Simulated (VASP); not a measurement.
# NiPS3 with PBEsol + D3(BJ) + U: from relaxation to properties, part 2 of 8

What structure and properties does PBEsol + D3(BJ) + U give NiPS3, and how near are they to the measured ones? Left out of this account: 1 further run (relaxation: it shows nothing beyond the runs told). The start is a computed cell from the Materials Project.

VASP 6.6.1; PBEsol with D3(BJ), DFT+U (Ni d 4 eV), spin-polarised from a ferromagnetic start; plane waves and PAW (Ni, P, S).

So far: Set-up; Relaxing cell and atoms (PBEsol + D3(BJ) + U).

## (2) Relaxing cell and atoms (PBEsol + D3(BJ) + U) (continued)

From OUTCAR (step 2):

```text
ion  position               nearest neighbor table
   1  0.333  0.667  0.000-   5 2.43   6 2.43   9 2.44  10 2.44   7 2.44   8 2.44
   2  0.667  0.333  0.000-   9 2.43  10 2.43   5 2.44   6 2.44   7 2.44   8 2.44
   3  0.055  0.055  0.165-   5 2.06   9 2.06   8 2.06   4 2.18
   4  0.945  0.945  0.835-   6 2.06  10 2.06   7 2.06   3 2.18
   5  0.076  0.422  0.229-   3 2.06   1 2.43   2 2.44
   6  0.578  0.924  0.771-   4 2.06   1 2.43   2 2.44
   7  0.270  0.270  0.771-   4 2.06   2 2.44   1 2.44
   8  0.730  0.730  0.229-   3 2.06   2 2.44   1 2.44
   9  0.422  0.076  0.229-   3 2.06   2 2.43   1 2.44
  10  0.924  0.578  0.771-   4 2.06   2 2.43   1 2.44

  LATTYP: Found a base centered monoclinic cell.
 ALAT       =     5.8195500000
 B/A-ratio  =     1.7327872430
 C/A-ratio  =     1.1849623040
 COS(beta)  =    -0.2793426189

 Subroutine GETGRP returns: Found  4 space group operations
 (whereof  4 operations were pure point group operations)

The static configuration has the point symmetry C_2h.

 Found     33 irreducible k-points:

   k-points           NKPTS =     33   k-points in BZ     NKDIM =     33   number of bands    NBANDS=     48

   dimension x,y,z NGX =    40 NGY =   40 NGZ =   48
   dimension x,y,z NGXF=    80 NGYF=   80 NGZF=   96

   ENCUT  =  400.0 eV  29.40 Ry    5.42 a.u.   9.49  9.49 11.25*2*pi/ulx,y,z

   NELECT =      66.0000    total number of electrons

 k-points in reciprocal lattice and weights: Automatic mesh
   0.00000000  0.00000000  0.00000000       0.010
   0.20000000 -0.00000000  0.00000000       0.040
   0.40000000 -0.00000000  0.00000000       0.040
   0.20000000  0.20000000  0.00000000       0.020
   0.40000000  0.20000000  0.00000000       0.040
  -0.40000000  0.20000000 -0.00000000       0.040
  -0.20000000  0.20000000  0.00000000       0.020
   0.40000000  0.40000000  0.00000000       0.020
  -0.40000000  0.40000000  0.00000000       0.020
[...]
0.40000000  0.40000000  0.50000000       0.020
  -0.40000000  0.40000000  0.50000000       0.020

 Edisp (eV)   -2.90958

atom =   1  type =  1  l = 2

 onsite density matrix

spin component  1

  0.9651  0.0216  0.0000 -0.0000  0.0000
  0.0216  0.9874 -0.0000  0.0000 -0.0000
  0.0000 -0.0000  0.9595 -0.0000 -0.0001
 -0.0000  0.0000 -0.0000  0.9876 -0.0216
  0.0000 -0.0000 -0.0001 -0.0216  0.9651

spin component  2

  0.7623 -0.2828  0.0000 -0.0000 -0.0000
 -0.2828  0.4990  0.0000  0.0000  0.0000
  0.0000  0.0000  0.9525 -0.0007  0.0003
 -0.0000  0.0000 -0.0007  0.5041  0.2802
 -0.0000  0.0000  0.0003  0.2802  0.7638

 occupancies and eigenvectors

  o =  0.3187  v =  0.0000  0.0000  0.0000  0.0000  0.0000  0.5376  0.8432 -0.0000  0.0000  0.0000      0.0000  0.0000  0.0000  0.0000  0.0000  0.0000  0.0000  0.0000  0.0000  0.0000
  o =  0.3251  v =  0.0000  0.0000  0.0000  0.0000  0.0000  0.0000  0.0000  0.0012  0.8427 -0.5383      0.0000  0.0000  0.0000  0.0000  0.0000  0.0000  0.0000  0.0000  0.0000  0.0000
  o =  0.9426  v =  0.0000  0.0000  0.0000  0.0000  0.0000 -0.8432  0.5376 -0.0000  0.0000  0.0000      0.0000  0.0000  0.0000  0.0000  0.0000  0.0000  0.0000  0.0000  0.0000  0.0000
  o =  0.9428  v =  0.0000  0.0000  0.0000  0.0000  0.0000  0.0000 -0.0000  0.0097  0.5383  0.8427      0.0000  0.0000  0.0000  0.0000  0.0000  0.0000  0.0000  0.0000  0.0000  0.0000
  o =  0.9519  v = -0.8545  0.5194  0.0000 -0.0000  0.0000  0.0000  0.0000  0.0000  0.0000  0.0000      0.0000  0.0000  0.0000  0.0000  0.0000  0.0000  0.0000  0.0000  0.0000  0.0000
  o =  0.9520  v =  0.0000 -0.0000  0.0098  0.5184  0.8551  0.0000  0.0000  0.0000  0.0000  0.0000      0.0000  0.0000  0.0000  0.0000  0.0000  0.0000  0.0000  0.0000  0.0000  0.0000
  o =  0.9525  v =  0.0000  0.0000  0.0000  0.0000  0.0000  0.0000  0.0000  1.0000 -0.0063 -0.0075      0.0000  0.0000  0.0000  0.0000  0.0000  0.0000  0.0000  0.0000  0.0000  0.0000
  o =  0.9595  v =  0.0000 -0.0000  1.0000 -0.0058 -0.0079  0.0000  0.0000  0.0000  0.0000  0.0000      0.0000  0.0000  0.0000  0.0000  0.0000  0.0000  0.0000  0.0000  0.0000  0.0000
  o =  1.0006  v = -0.5194 -0.8545 -0.0000  0.0000 -0.0000  0.0000  0.0000  0.0000  0.0000  0.0000      0.0000  0.0000  0.0000  0.0000  0.0000  0.0000  0.0000  0.0000  0.0000  0.0000
  o =  1.0007  v =  0.0000 -0.0000 -0.0008 -0.8551  0.5184  0.0000  0.0000  0.0000  0.0000  0.0000      0.0000  0.0000  0.0000  0.0000  0.0000  0.0000  0.0000  0.0000  0.0000  0.0000

atom =   2  type =  1  l = 2

 onsite density matrix

spin component  1

spin component  2

 occupancies and eigenvectors

 average (electrostatic) potential at core
       1 -85.1681       2 -85.1681       3 -83.9632       4 -83.9632       5 -85.4722
       6 -85.4722       7 -85.5175       8 -85.5175       9 -85.4722      10 -85.4722

 E-fermi :   6.4419

 spin component 1
 k-point     1 :       0.0000    0.0000    0.0000
  band No.  band energies     occupation
    ...
     31       4.8062      1.00000
     32       5.0895      1.00000
     33       5.2154      1.00000
     34       5.8531      1.00000
     35       5.9161      1.00000
     36       8.7295      0.00000
     37       8.9730      0.00000
     38       9.2202      0.00000
     39       9.5119      0.00000
     40      10.1134      0.00000
    ...

 k-point     2 :       0.2000   -0.0000    0.0000
  band No.  band energies     occupation
    ...
     31       4.6748      1.00000
     32       5.0998      1.00000
     33       5.1348      1.00000
     34       5.3478      1.00000
     35       5.6942      1.00000
     36       9.0149      0.00000
     37       9.1569      0.00000
     38       9.5633      0.00000
     39       9.6275      0.00000
     40      10.0627      0.00000
    ...

 k-point     3 :       0.4000   -0.0000    0.0000
  band No.  band energies     occupation
    ...
     31       4.6117      1.00000
     32       4.8918      1.00000
     33       5.2526      1.00000
     34       5.5218      1.00000
     35       5.7550      1.00000
     36       8.7487      0.00000
     37       8.9006      0.00000
     38       9.3140      0.00000
     39       9.7778      0.00000
     40      10.1069      0.00000
    ...

 k-point     4 :       0.2000    0.2000    0.0000
  band No.  band energies     occupation
    ...
     31       4.5021      1.00000
     32       4.9769      1.00000
     33       5.3045      1.00000
     34       5.3949      1.00000
     35       5.6687      1.00000
     36       8.5578      0.00000
     37       8.8364      0.00000
     38       9.4814      0.00000
     39       9.7860      0.00000
     40      10.1512      0.00000
    ...

 k-point     5 :       0.4000    0.2000    0.0000
  band No.  band energies     occupation
    ...
     31       4.7418      1.00000
     32       5.0480      1.00000
     33       5.3171      1.00000
     34       5.5039      1.00000
     35       6.0138      1.00000
     36       8.1608      0.00000
     37       8.5702      0.00000
     38       9.1905      0.00000
     39       9.5081      0.00000
     40       9.6113      0.00000
    ...

 k-point     6 :      -0.4000    0.2000   -0.0000
  band No.  band energies     occupation
    ...
     31       4.5960      1.00000
     32       4.9470      1.00000
     33       5.4932      1.00000
     34       5.6464      1.00000
     35       5.7799      1.00000
     36       8.5237      0.00000
     37       8.8279      0.00000
     38       9.3912      0.00000
     39       9.6769      0.00000
     40       9.8513      0.00000
    ...

 Edisp (eV)   -2.90939

  Total      -0.02762    -0.02870    -0.07089     0.00000     0.00000    -0.01020
  in kB      -0.26205    -0.27228    -0.67250     0.00000     0.00000    -0.09676
  external pressure =       -0.40 kB  Pullay stress =        0.00 kB

  energy-cutoff  :      400.00
  volume of cell :      168.90
      direct lattice vectors                 reciprocal lattice vectors
     2.845595564 -4.928217360 -0.001682898     0.175742719 -0.101456564  0.055084675
     2.845595564  4.928217360 -0.001682898     0.175742719  0.101456564  0.055084675
    -1.887833434  0.000000000  6.022963411     0.000098210  0.000000000  0.166062009

 POSITION                                       TOTAL-FORCE (eV/Angst)
 -----------------------------------------------------------------------------------
      2.84560      1.64653     -0.00168        -0.000000      0.001141     -0.000000
      2.84560     -1.64653     -0.00168        -0.000000     -0.001141     -0.000000
      0.00918      0.00000      1.07824         0.003102     -0.000000     -0.007409
      3.79418      0.00000      4.94136        -0.003102     -0.000000      0.007409
      0.99861      1.72277      1.51698         0.003220     -0.000912      0.004508
      2.80474      1.72277      4.50262        -0.003220     -0.000912     -0.004508
      0.09394      0.00000      4.50247        -0.004919     -0.000000     -0.003704
      3.70942      0.00000      1.51713         0.004919     -0.000000      0.003704
      0.99861     -1.72277      1.51698         0.003220      0.000912      0.004508
      2.80474     -1.72277      4.50262        -0.003220      0.000912     -0.004508
 -----------------------------------------------------------------------------------
    total drift:                               -0.000000     -0.000000     -0.000000

  FREE ENERGIE OF THE ION-ELECTRON SYSTEM (eV)
  ---------------------------------------------------
  free  energy   TOTEN  =       -52.1127559997 eV

  energy  without entropy=      -52.1127559997  energy(sigma->0) =      -52.11275600

 reached required accuracy - stopping structural energy minimisation

 total charge
# of ion       s       p       d       tot
------------------------------------------
    1        0.388   0.457   8.319   9.165
    2        0.388   0.457   8.319   9.165
    3        0.994   1.445   0.000   2.439
    4        0.994   1.445   0.000   2.439
    5        1.357   2.342   0.000   3.699
    6        1.357   2.342   0.000   3.699
    7        1.354   2.345   0.000   3.699
    8        1.354   2.345   0.000   3.699
    9        1.357   2.342   0.000   3.699
   10        1.357   2.342   0.000   3.699
--------------------------------------------------
tot         10.899  17.863  16.639  45.400

 magnetization (x)
# of ion       s       p       d       tot
------------------------------------------
    1        0.002   0.002   1.383   1.387
    2        0.002   0.002   1.383   1.387
    3        0.001   0.010   0.000   0.011
    4        0.001   0.010   0.000   0.011
    5        0.011   0.106   0.000   0.117
    6        0.011   0.106   0.000   0.117
    7        0.012   0.106   0.000   0.118
    8        0.012   0.106   0.000   0.118
    9        0.011   0.106   0.000   0.117
   10        0.011   0.106   0.000   0.117
--------------------------------------------------
tot          0.077   0.659   2.766   3.502

[... 6 further parts left out ...]
```

CONTCAR:

```
NiPS3
   1.00000000000000
     2.8455955644957553   -4.9282173603358697   -0.0016828978390401
     2.8455955644957553    4.9282173603358697   -0.0016828978390401
    -1.8878334336489258    0.0000000000000000    6.0229634109699202
  Ni              P               S
     2     2     6
Direct
     0.3329483198304352    0.6670516801695650    0.0000000000000000
     0.6670516801695651    0.3329483198304352    0.0000000000000000
     0.0610074300040125    0.0610074300040125    0.1790558961548241
     0.9389925699959877    0.9389925699959877    0.8209441038451760
     0.0842750550570665    0.4338473891452044    0.2520101288634168
     0.5661526108547956    0.9157249449429333    0.7479898711365829
     0.2645260399072197    0.2645260399072197    0.7476977364581922
     0.7354739600927804    0.7354739600927804    0.2523022635418076
     0.4338473891452044    0.0842750550570665    0.2520101288634168
     0.9157249449429333    0.5661526108547956    0.7479898711365829
```

The magnetic state follows from one typed start and may not be the lowest. Experiment finds antiferromagnetic order in this phase (below 156 K, arxiv:2004.05403), so this ferromagnetic run describes another state. The gap is read on the k-mesh alone, so it is an upper bound where the band edges lie off the mesh. Direct gaps are counted within one spin. The valence top and the conduction bottom belong to opposite spins. The PAW data sets were made with PBE, which is usual practice but a small mismatch for other functionals. After so large a change of volume the plane waves of the start cell no longer fit, so the final stress carries a basis-set error. The run keeps the 4 symmetry operations of its start, so it cannot find a distortion of lower symmetry.

Step by step (22 of 25):

| step | energy less that of the first step (eV) | largest force (eV/Å) | pressure (GPa) | volume (Å³) |
| --- | --- | --- | --- | --- |
| 1 | 0.0000 | 0.3075 | -4.03 | 194.29 |
| 2 | -0.0548 | 0.8481 | 3.02 | 180.86 |
| 3 | -0.1139 | 0.4241 | -0.19 | 186.27 |
| 4 | -0.1494 | 0.4494 | -0.17 | 184.02 |
| 6 | -0.1784 | 0.6186 | -0.17 | 181.14 |
| 7 | -0.2045 | 0.2142 | -0.10 | 177.78 |
| 8 | -0.2200 | 0.2000 | -0.09 | 177.07 |
| 9 | -0.2614 | 0.1632 | 0.00 | 174.91 |
| 10 | -0.3147 | 0.2158 | 0.33 | 170.54 |
| 11 | -0.2148 | 0.4252 | 2.00 | 161.60 |
| 12 | -0.3190 | 0.1797 | 0.70 | 169.06 |
| 14 | -0.3251 | 0.0697 | -0.17 | 169.63 |
| 15 | -0.3273 | 0.0068 | -0.17 | 169.33 |
| 16 | -0.3273 | 0.0086 | -0.18 | 169.31 |
| 17 | -0.3272 | 0.0375 | 0.22 | 168.66 |
| 18 | -0.3274 | 0.0197 | 0.00 | 169.02 |
| 19 | -0.3275 | 0.0252 | 0.03 | 168.91 |
| 20 | -0.3275 | 0.0255 | 0.04 | 168.91 |
| 22 | -0.3275 | 0.0102 | -0.03 | 168.94 |
| 23 | -0.3275 | 0.0199 | 0.01 | 168.87 |
| 24 | -0.3276 | 0.0125 | 0.01 | 168.89 |
| 25 | -0.3276 | 0.0080 | -0.04 | 168.90 |

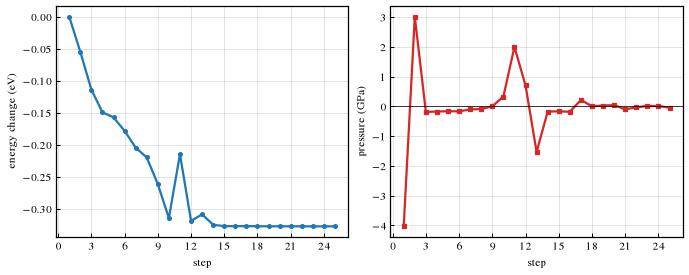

Energy and pressure along the relaxation.

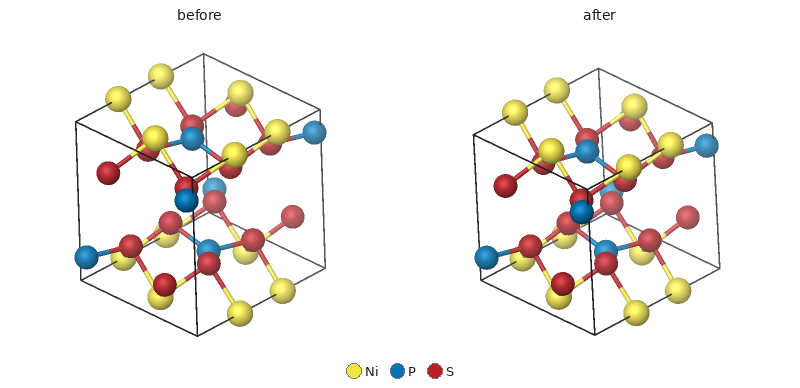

The structure before and after the relaxation, drawn at the same scale.

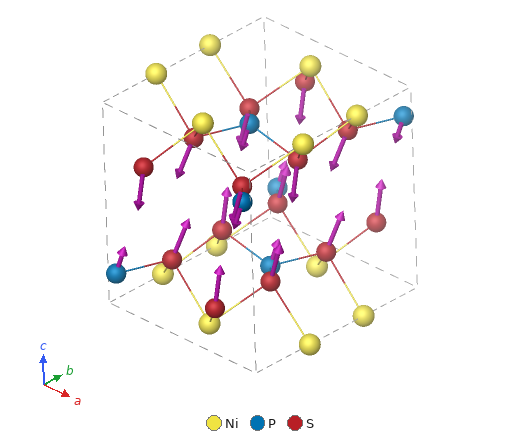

Displacements in the relaxation, exaggerated, measured against the changing cell; the longest in the cell stands for 0.14 Å. Some periodic images of atoms are drawn too.

| cell as run | before | after | change |
| --- | --- | --- | --- |
| a (Å) | 5.821 | 5.691 | -2.2 % |
| b (Å) | 5.821 | 5.691 | -2.2 % |
| c (Å) | 6.896 | 6.312 | -8.5 % |
| α (°) | 98.03 | 98.62 | +0.6 % |
| β (°) | 98.03 | 98.62 | +0.6 % |
| γ (°) | 120.02 | 119.99 | -0.0 % |
| volume (Å³/atom) | 19.43 | 16.89 | -13.1 % |

The atoms that moved most (Å, as changes of fractional coordinates times the final cell):

| atom | dx | dy | dz | length |
| --- | --- | --- | --- | --- |
| S6 | -0.013 | 0.019 | -0.137 | 0.139 |
| S10 | -0.013 | -0.019 | -0.137 | 0.139 |
| S9 | 0.013 | -0.019 | 0.137 | 0.139 |
| S5 | 0.013 | 0.019 | 0.137 | 0.139 |
| S8 | -0.015 | 0.000 | 0.138 | 0.139 |
| S7 | 0.015 | 0.000 | -0.138 | 0.139 |
| P3 | 0.006 | 0.000 | 0.085 | 0.086 |
| P4 | -0.006 | 0.000 | -0.085 | 0.086 |

The relaxed structure:

```cif
data_structure
_symmetry_space_group_name_H-M 'P 1'
_symmetry_Int_Tables_number 1
_cell_length_a 5.6908
_cell_length_b 5.6908
_cell_length_c 6.3119
_cell_angle_alpha 98.618
_cell_angle_beta 98.618
_cell_angle_gamma 119.995
_cell_volume 168.90
loop_
_atom_site_label
_atom_site_type_symbol
_atom_site_fract_x
_atom_site_fract_y
_atom_site_fract_z
_atom_site_occupancy
Ni1 Ni 0.33295 0.66705 0.00000 1
Ni2 Ni 0.66705 0.33295 0.00000 1
P3 P 0.06101 0.06101 0.17906 1
P4 P 0.93899 0.93899 0.82094 1
S5 S 0.08428 0.43385 0.25201 1
S6 S 0.56615 0.91572 0.74799 1
S7 S 0.26453 0.26453 0.74770 1
S8 S 0.73547 0.73547 0.25230 1
S9 S 0.43385 0.08428 0.25201 1
S10 S 0.91572 0.56615 0.74799 1
```

Numbers from this step:

```yaml
electrons: 66
bands: 48
irreducible_k_points: 33
symmetry_operations: 4
free_energy_toten: -52.1128 eV
fermi_energy: 6.442 eV
pressure: -0.04023 GPa
moment_of_the_cell_from_the_last_line_of_the_log: 4 μB
metallic: no
valence_top_at_k: 0.4, 0.4, 0.25
conduction_bottom_at_k: 0.2, 0.2, 0.5
least_direct_gap_on_the_k_mesh_within_one_spin: 1.804 eV
scf_cycles_over_all_ionic_steps: 227
gap_on_the_k_mesh: 0.6763 eV
```

Spin moment in the PAW sphere by atom:

| atom | spin moment in the PAW sphere (μB) |
| --- | --- |
| Ni1 | 1.39 |
| Ni2 | 1.39 |
| P3 | 0.01 |
| P4 | 0.01 |
| S5 | 0.12 |
| S6 | 0.12 |
| S7 | 0.12 |
| S8 | 0.12 |
| S9 | 0.12 |
| S10 | 0.12 |

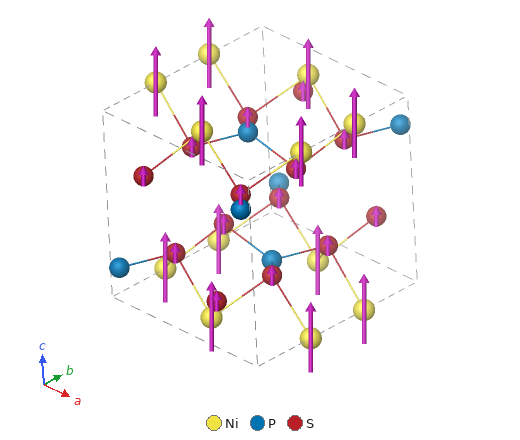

Spin moment in the PAW sphere as arrows, the longest 1.39 μB. Up and down stand for the sign. Arrows give size and sign along the axis of quantisation, drawn up and down the page. Each arrow also spans its atom, so small moments look longer than they are. Some periodic images of atoms are drawn too.

It ends with a largest force of 0.008 eV/Å and a pressure of -0.04 GPa.

Wall times in the study that this comes from, which may hold more runs than are used here (VASP, PBEsol+U+D3(BJ), spin-polarised, NiPS3, 10 atoms, cutoff 400 eV), all on 8 MPI ranks of Intel Xeon 6975P-C (Granite Rapids), shared host:

| run | k-mesh | runs | wall time |
| --- | --- | --- | --- |
| cell relaxation | 5×5×4 | 2 | 4.3 to 11 min each |
| SCF | 5×5×4 | 1 | 42 s |
| SCF and bands | 5×5×4 | 1 | 2.3 min |
| SCF and DOS | 7×7×6 | 1 | 1.7 min |
| SCF and optical response | 7×7×5 | 1 | 2.7 min |
| finite displacements | 5×5×4 | 1 | 17 min |

(Part 2 of 8 ends here.)

[Lines on the potential files, build, host, timing and source positions are cut from VASP's logs without a mark.]

[Logs are printed without paths, hosts, clocks, repeated set-up lines and the standing remarks that a program may print on its own settings, such as how far it seeks lower states.]

[Hosts, paths, dates, database ids (printed as entryN), source tags and the programs' standing remarks are cut or masked in the printed files.]

[A measured line is paired with the nearest computed mode of its activity, which favours agreement.]

[In band tables of VASP the shares of atoms and orbitals are scaled to a sum of 1 inside the atoms' spheres.]
